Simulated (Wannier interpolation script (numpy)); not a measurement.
# Spin Hall conductivity of Pd

Palladium (Pd), cubic, space group Fm3̄m (No. 225); a = 3.893 Å. The sum runs over 138 × 138 × 138 k-points of a Wannier model, built from a PBEsol run with spin–orbit coupling in the unnamed code on 6 × 6 × 6 points, with Fermi occupations at 300 K. In σ^z_xy the upper letter is the direction of the spin, the lower ones those of current and field. The unit, (ħ/e) S/cm, gives half the numbers of ħ/2e. In this cubic crystal one number holds for every such set of perpendicular axes, up to the sign.

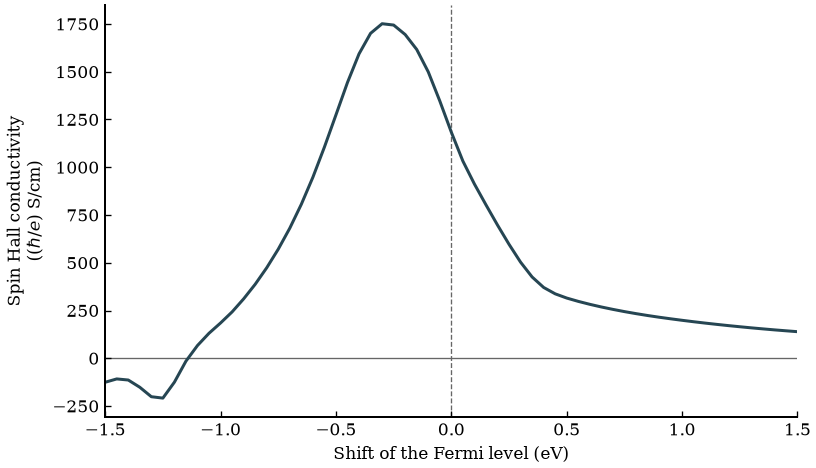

## Questions

1. What spin Hall conductivity does the plot give for the neutral crystal?
2. Does the sign change within the plot, and where?
3. Would a small change of filling matter?

## Answers

1. 1180 (ħ/e) S/cm.
2. Yes, at about −1.15 eV.
3. Yes: within ±0.1 eV the value runs from 912 to 1500 (ħ/e) S/cm.

Other potentials or Wannier functions can move such values by a tenth or more. Moving along the axis means filling or emptying the same bands, so it only hints at what an alloy would do. Impurity scattering (skew scattering, side jump) isn't included.

Unless a measurement is named, the values are calculated.

Measured cost: 60 s on 2 threads of Arm Neoverse V2, shared host (Wannier interpolation script, sums over meshes up to 138×138×138, PBEsol, spin-orbit, Pd, 1 atom, k-mesh 6×6×6, cutoff 890 eV). The earlier runs whose files it reads are not counted.
